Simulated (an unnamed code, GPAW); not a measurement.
**WSO (model structure): second-harmonic generation and kin**

Wanted: χ(2) of WSO (model structure) below and across the gap. The cell was made here by substitution or stacking, whether or not such a phase is known. The cell is first relaxed with the unnamed code.

Main program and level: GPAW 26.7.0; DFT, PBE, plane-wave PAW (GPAW data sets), scalar-relativistic, independent-particle second-harmonic generation.

### Step 1. The structure

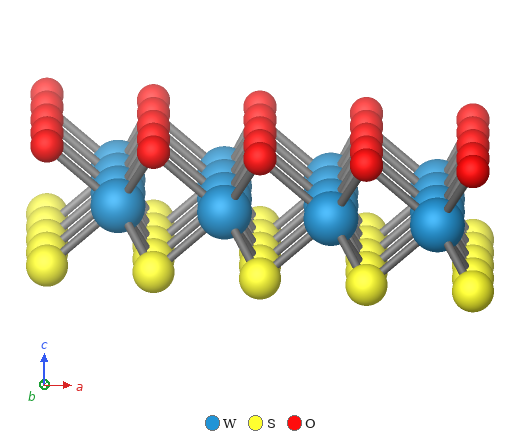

The starting structure, seen nearly edge on (tungsten blue, sulfur yellow, oxygen red). 4×4×1 cells are drawn. Bonds to atoms that aren't drawn are left out. Some periodic images of atoms are drawn too.

The cell holds 3 atoms: 1 W, 1 S and 1 O. Cell: a = 2.883 Å, b = 2.883 Å, c = 29.449 Å, α = 90.0°, β = 90.0°, γ = 120.0°. The S of the upper face replaced by O in a single layer of WS2. Vacuum lies along c. The height across the vacuum is the one that the program set for its solve, not the one typed.

### Step 2. Relaxation

The structure was built or cut out here, so it is relaxed before any spectrum is computed.

This step: DFT, PBE, plane-wave PAW, default files, scalar-relativistic, relaxation (unnamed code).

Contents of input.yaml:

```yaml
crystal:
  lattice:
    - [2.8831361882, -2.9e-09, 0.0]
    - [-1.4415680916, 2.496869183, 0.0]
    - [0.0, 0.0, 19.11892362]
  atoms:
    - { symbol: W, position: [0.6666666667, 0.3333333333, 0.5] }
    - { symbol: S, position: [0.0, 0.0, 0.42612978] }
    - { symbol: O, position: [0.0, 0.0, 0.57387022] }
  periodic: [true, true, false]
kpoints:
  mp_grid: { grid: [9, 9, 1] }
scf:
  occupations: { method: fermi_dirac, width: 0.05 }
hamiltonian:
  xc: pbe
output:
  forces: true
  stress: true
relax:
  f_tol: 0.02
  max_steps: 50
  cell: {}
```

Started as:

```console
$ dft run input.yaml --threads 1 --pin off --max-ram 4096MiB --backend cpu --events-out ev --progress --plain --runs-dir out
```

Numbers of over 12 decimals in the logs are rounded to 6 here.

The program printed:

```text
[...]
cell:  # Å, volume = 230.3308 Å³
    - [3.005200, -3.0158731773013203e-9, 0]
    - [-1.502600, 2.602580, 0]
    - [0, 0, 29.449276]
  atoms:
    - { symbol: W, position: [0.666667, 0.333333, 0.329917] }
    - { symbol: S, position: [-5.2248333807791916e-17, -3.7856553859332884e-17, 0.274404] }
    - { symbol: O, position: [-5.255690962892624e-17, -3.8165129680824783e-17, 0.369503] }
[key lines of the parts left out:]
SCF converged after 7 iterations
Free energy (F): -11855.677226 eV
Fermi energy:    -4.855385 eV
P = ½ c Tr σ = 0.0145 N/m
```

It took 36 s on 1 thread of Arm Neoverse V2, shared host; peak memory 0.4 GiB.

With the open boundary the program solves in a cell lengthened to 29.4 Å along the normal; volumes below are of that cell.

The steps of the relaxation:

```csv
step,energy less that of the first step (eV),largest force component (eV/Å),volume (Å³)
1,0.0000,11.2242,212.00
2,-1.4569,1.6179,233.20
3,-1.5243,0.1706,229.26
4,-1.5249,0.0152,230.13
5,-1.5250,0.0071,229.95
6*,-1.5362,0.0075,229.95
7,-1.5361,0.0004,230.33
8*,-1.5363,0.0004,230.33
```

Relaxation steps marked * repeat the geometry before them on a plane-wave basis chosen anew for their cell, so energy and pressure can jump there.

Forces are held to the 6 operations that the run works with; a distortion that breaks them can't arise in this run.

```csv
cell as run,before,after,change
a (Å),2.883,3.005,+4.2 %
b (Å),2.883,3.005,+4.2 %
```

The atoms that moved most (Å, along periodic axes as changes of fractional coordinates times the final cell, across vacuum about the mean position):

```csv
atom,dx,dy,dz,length
W1,0.000,0.000,0.156,0.156
O3,0.000,0.000,-0.090,0.090
S2,0.000,0.000,-0.066,0.066
```

The relaxed structure:

```xyz
3
Lattice="3.0052 0.0000 0.0000 -1.5026 2.6026 0.0000 0.0000 0.0000 29.4493" Properties=species:S:1:pos:R:3
W     1.5026    0.8675    9.7158
S     0.0000    0.0000    8.0810
O     0.0000    0.0000   10.8816
```

The relaxation ends with a largest force component of 3.8e-4 eV/Å.

### Step 3. Ground state

First the ground state: is it a metal or has it a gap?

This step: DFT, PBE, plane-wave PAW (GPAW data sets), scalar-relativistic, ground state (GPAW 26.7.0).

The cell differs from the one that the last finished run ended in (c 29.449 → 19.119 Å).

Contents of gs.py:

```python
from ase import Atoms
from ase.dft.bandgap import bandgap
from gpaw import GPAW, PW, FermiDirac

atoms = Atoms(['W', 'S', 'O'],
              cell=[[3.005200194288, -0.000000003030, 0.000000000000],
                    [-1.502600094520, 2.602579713226, 0.000000000000],
                    [0.000000000000, 0.000000000000, 19.118923620000]],
              scaled_positions=[[0.666666666667, 0.333333333333, 0.512266238100],
                                [1.000000000000, 1.000000000000, 0.426758481700],
                                [1.000000000000, 1.000000000000, 0.573241518300]],
              pbc=[True, True, False])
atoms.calc = GPAW(mode=PW(450), xc='PBE', kpts={'size': (9, 9, 1), 'gamma': True},
                  occupations=FermiDirac(0.05), maxiter=150, txt='gs.txt')
print('energy (eV)', atoms.get_potential_energy())
print('Fermi level (eV)', atoms.calc.get_fermi_level())
print('valence electrons', atoms.calc.get_number_of_electrons())
print('gap (eV)', bandgap(atoms.calc, output=None)[0])
print('direct gap (eV)', bandgap(atoms.calc, direct=True, output=None)[0])
atoms.calc.write('gs.gpw')
```

Started as:

```console
$ OMP_NUM_THREADS=1 python gs.py
```

The program printed:

```text
__  _  _
 | _ |_)|_||  |
 |__||  | ||/\| - 26.7.0

Versions:
  Python: 3.12.14
  ASE:    3.29.0
  Numpy:  2.5.5
  Scipy:  1.18.1
  Libxc:  7.0.0

Input parameters:
  mode=PW(ecut=450.000000),
  kpts=MonkhorstPack(size=(9, 9, 1), gamma=True),
  maxiter=150,
  occupations=Occupations(name='fermi-dirac', width=0.05, fixmagmom=False),
  xc=XC(name='PBE')

Diagonalizing LCAO Hamiltonian
Converting LCAO to pw mode

[...]
|         18 |         3.350 |     0.000 |
|         19 |         4.227 |     0.000 |

Gap: 1.544 eV
Transition (v -> c):
  (s=0, k=0, n=12, [0.00, 0.00, 0.00]) -> (s=0, k=6, n=13, [0.33, 0.33, 0.00])
Direct/indirect transitions are different
Direct gap: 2.340 eV
Transition at: (s=0, k=0, n=12, [0.00, 0.00, 0.00])
vacuum-level: 4.188  # V

--- standard output ---
energy (eV) -23.834042
Fermi level (eV) -0.650160
valence electrons 26.0
gap (eV) 1.544181
direct gap (eV) 2.339516
[key lines of the parts left out:]
Converged in 15 steps
Free energy:     -23.834042
dipole moment: (-5.531979, -17.752255, -0.089602)  # |e|*Ang
```

Read-outs, printed or worked out from the files:

```
energy                 : -23.83 eV
Fermi energy           : -0.6502 eV
gap on the k-mesh      : 1.544 eV
direct gap on the mesh : 2.340 eV
electrons              : 26
```

There is a gap, 1.54 eV on this mesh (points off the mesh can give less).

### Step 4. Momentum matrix elements

First the matrix elements, on the mesh without point-group folding.

This step: DFT, PBE, plane-wave PAW (GPAW data sets), scalar-relativistic, bands at fixed density, momentum matrix elements (GPAW 26.7.0).

Contents of nlo.py:

```python
from ase.dft.bandgap import bandgap
from gpaw import GPAW, FermiDirac
from gpaw.nlopt.matrixel import make_nlodata

calc = GPAW('gs.gpw').fixed_density(kpts={'size': (22, 22, 1), 'gamma': True}, nbands=32, convergence={'bands': 26},
                                    occupations=FermiDirac(0.001), symmetry={'point_group': False, 'time_reversal': True}, txt='nlo.txt')
print('gap (eV)', bandgap(calc, output=None)[0])
print('direct gap (eV)', bandgap(calc, direct=True, output=None)[0])
print('top band over the Fermi level (eV)', min(calc.get_eigenvalues(kpt=k)[25] for k in range(len(calc.get_ibz_k_points()))) - calc.get_fermi_level())
calc.write('nlo.gpw', mode='all')
make_nlodata('nlo.gpw', ni=1, nf=26).write('mml.npz')
```

Started as:

```console
$ OMP_NUM_THREADS=1 python nlo.py
```

The program printed:

```text
Diagonalizing LCAO Hamiltonian
Converting LCAO to pw mode
convergence criteria:
- Maximum integral of absolute [eigenst]ate change: 4e-08 eV^2 / valence electron
maximum number of iterations: 150

SCF iterations
|iter     |      energy | eigst |  dens |
|iter:   1||             | +2.32 |       |
|iter:   2||             | +0.96 |       |
|iter:   3||             | -0.49 |       |
[...]
|iter:   8||             | -6.34 |       |
|iter:   9||             | -7.24 |       |
|iter:  10||             | -7.78c|       |
SCF steps: 10
  __  _  _
 | _ |_)|_||  |
[...]
Python: 3.12.14
  ASE:    3.29.0
  Numpy:  2.5.5
  Scipy:  1.18.1
  Libxc:  7.0.0

Input parameters:
  mode=PW(ecut=450.000000),
  convergence={'bands': 26},
  gpts=array([15, 15, 96]),
  kpts=MonkhorstPack(size=(22, 22, 1), gamma=True),
  maxiter=150,
  nbands=32,
  occupations=Occupations(name='fermi-dirac', width=0.001, fixmagmom=False),
  parallel={},
  symmetry=Symmetry(point_group=False),
  xc=XC(name='PBE')

--- standard output ---
gap (eV) 1.572695
direct gap (eV) 2.329088
top band over the Fermi level (eV) 10.046302
Calculating momentum matrix elements for spin channel 0.
```

Read-outs, printed or worked out from the files:

| Quantity | Value |
| --- | --- |
| direct gap on the mesh | 2.329 eV |

### Step 5. Second-harmonic generation

χ(2) couples two photons to one and vanishes in a crystal with a centre of inversion.

This step: DFT, PBE, plane-wave PAW (GPAW data sets), scalar-relativistic, independent-particle second-harmonic generation (GPAW 26.7.0).

Contents of shg.py:

```python
import numpy as np
from gpaw.mpi import world
from gpaw.nlopt.basic import NLOData
from gpaw.nlopt.shg import get_shg

nlodata = NLOData.load('mml.npz', comm=world)
w = np.linspace(0.05, 6, 121)
for pol in ['xxy', 'xxz', 'zxx', 'zzz']:
    x = get_shg(nlodata, freqs=w, eta=0.1, pol=pol, eshift=0, gauge='lg', out_name=f'shg_{pol}.npy')
    np.savetxt(f'shg_{pol}.txt', np.c_[w, x[1].real * 1e12, x[1].imag * 1e12], fmt='%.5g', header='eV, Re and Im chi(2) in pm/V')
```

Started as:

```console
$ OMP_NUM_THREADS=1 python shg.py
```

The program printed:

```text

--- standard output ---
Calculating SHG spectrum (in 1 cores).
Calculation in the lg gauge for element xxy.

Calculating SHG spectrum (in 1 cores).
Calculation in the lg gauge for element xxz.

Calculating SHG spectrum (in 1 cores).
Calculation in the lg gauge for element zxx.

Calculating SHG spectrum (in 1 cores).
Calculation in the lg gauge for element zzz.
```

This step gave:

```
largest chi(2) component at low energy : 71.70 nm pm/V
largest chi(2) at a resonance          : 341.9 nm pm/V
```

|χ(2)(−2ω;ω,ω)| against pump photon energy; values in nm pm/V:

```csv
pump photon energy (eV),xxy,xxz,zxx,zzz
0.5,85.6,19.6,10.7,19.7
1.0,178,37.5,7.13,23.7
1.5,306,9.87,24.8,39.8
2.0,189,96.6,59.1,14.0
2.5,294,140,270,52.9
3.0,289,89.6,68.7,59.8
3.5,172,95.3,214,74.4
4.0,150,105,113,114
4.5,118,59.2,143,38.4
5.0,120,125,73.6,132
5.5,21.6,50.6,35.0,43.4
6.0,21.8,46.8,35.6,35.9
```

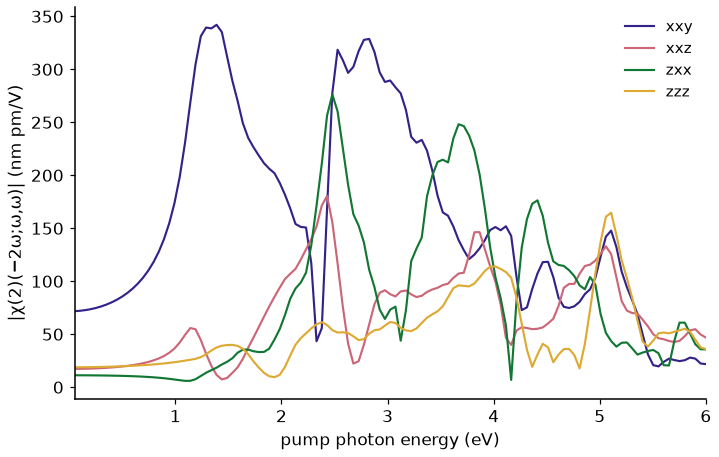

|χ(2)(−2ω;ω,ω)| against pump photon energy.

### Step 6. Shift current

The shift current is the intrinsic part of the bulk photovoltaic effect.

This step: DFT, PBE, plane-wave PAW (GPAW data sets), scalar-relativistic, independent-particle shift current (GPAW 26.7.0).

Contents of shift.py:

```python
import numpy as np
from gpaw.mpi import world
from gpaw.nlopt.basic import NLOData
from gpaw.nlopt.shift import get_shift

nlodata = NLOData.load('mml.npz', comm=world)
w = np.linspace(0.0, 8, 121)
for pol in ['xxy', 'xxz', 'zxx', 'zzz']:
    x = get_shift(nlodata, freqs=w, eta=0.1, pol=pol, eshift=0, Etol=0.01, out_name=f'shift_{pol}.npy')
    np.savetxt(f'shift_{pol}.txt', np.c_[w, x[1].real * 1e6], fmt='%.5g', header='eV, sigma in uA/V^2')
```

Started as:

```console
$ OMP_NUM_THREADS=1 python shift.py
```

The program printed:

```text

--- standard output ---
Calculating shift current (in 1 cores).
Calculation for element xxy.

Calculating shift current (in 1 cores).
Calculation for element xxz.

Calculating shift current (in 1 cores).
Calculation for element zxx.

Calculating shift current (in 1 cores).
Calculation for element zzz.
```

Read-outs, printed or worked out from the files:

```
largest shift conductivity in size : 23.16 nm uA/V²
```

Shift-current conductivity against photon energy; values in nm uA/V²:

```csv
photon energy (eV),xxy,xxz,zxx,zzz
0,0,0,0,0
1,0.0112,0.0407,-0.00972,0.0121
2,0.173,0.267,0.0814,0.0392
3,0.122,0.428,-3.45,0.965
4,2.00,5.59,-1.43,-0.497
5,4.94,21.4,6.53,4.69
6,15.3,7.92,4.32,4.99
7,6.10,4.86,0.0624,7.25
8,4.17,0.893,-3.22,-2.19
```

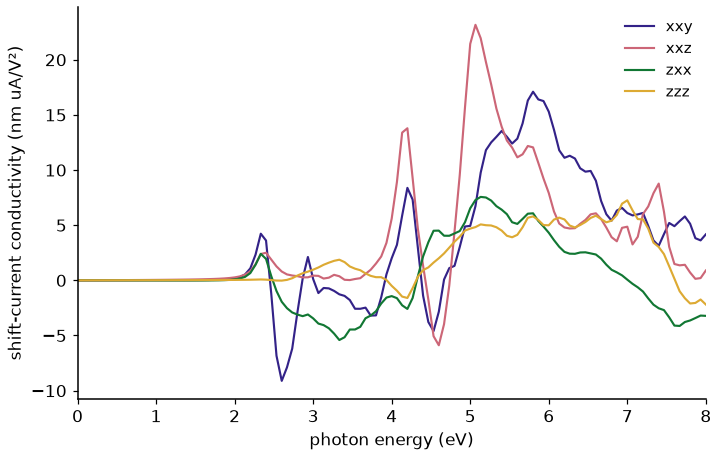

Shift-current conductivity against photon energy.

### Step 7. Broadening in the shift current, 0.2 eV

The broadening is typed; it stands in for lifetimes and for the finite mesh, and it sets peak heights.

Contents of shift.py:

```python
import numpy as np
from gpaw.mpi import world
from gpaw.nlopt.basic import NLOData
from gpaw.nlopt.shift import get_shift

nlodata = NLOData.load('mml.npz', comm=world)
w = np.linspace(0.0, 8, 121)
for pol in ['xxy', 'xxz']:
    x = get_shift(nlodata, freqs=w, eta=0.2, pol=pol, eshift=0, Etol=0.01, out_name=f'shift_{pol}.npy')
    np.savetxt(f'shift_{pol}.txt', np.c_[w, x[1].real * 1e6], fmt='%.5g', header='eV, sigma in uA/V^2')
```

Started as:

```console
$ OMP_NUM_THREADS=1 python shift.py
```

The program printed:

```text

--- standard output ---
Calculating shift current (in 1 cores).
Calculation for element xxy.

Calculating shift current (in 1 cores).
Calculation for element xxz.
```

Numbers from this step:

* largest shift conductivity in size: 16.90 nm uA/V²

Shift-current conductivity against photon energy; values in nm uA/V²:

```csv
photon energy (eV),xxy,xxz
0.0,0,0
0.5,0.0113,0.0355
1.0,0.0224,0.0807
1.5,0.0401,0.162
2.0,0.238,0.466
2.5,-2.37,1.35
3.0,-0.462,0.580
3.5,-1.50,0.753
4.0,1.73,5.51
4.5,-0.517,0.596
5.0,5.79,15.1
5.5,12.1,12.1
6.0,13.4,7.81
6.5,9.24,5.50
7.0,6.20,4.50
7.5,4.84,4.31
8.0,4.87,1.30
```

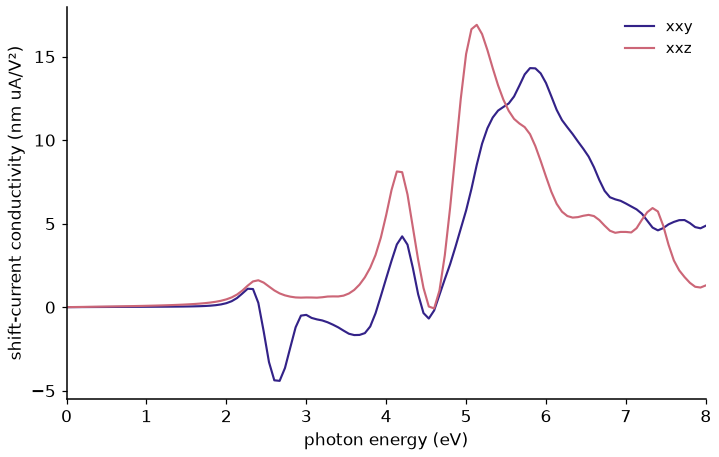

Shift-current conductivity against photon energy.

### Step 8. Summary of results

```json
{
  "largest chi(2) component at low energy (second-harmonic generation, xxy)": "71.7 nm pm/V",
  "largest shift conductivity in size (shift current)": "23.2 nm uA/V²",
  "largest shift conductivity in size (broadening in the shift current, 0.2 eV)": "16.9 nm uA/V²"
}
```

**Reading.** The largest component at low energy is 71.7 nm pm/V; the highest resonance of the components run reaches 342 nm pm/V on the program's fine grid, a height that hangs on mesh and broadening. Heights and fine structure depend on the k-mesh and the broadening typed. These are independent-particle sums without local fields or excitons, and a gap that is too small makes χ(2) too large. The scripts print values over the cell's volume; the tables give them times the cell height, 1.91 nm. Far below the gap xxz and zxx should agree (Kleinman symmetry); they don't here, so these values are doubtful. Spin-orbit coupling is left out although heavy atoms are present.

[Machine, clock and banner lines and Python warnings are left out of the logs.]

[Logs are printed without paths, hosts, clocks, repeated set-up lines and the standing remarks that a program may print on its own settings, such as how far it seeks lower states.]

[Hosts, paths, dates, database ids (printed as entryN), source tags and the programs' standing remarks are cut or masked in the printed files.]
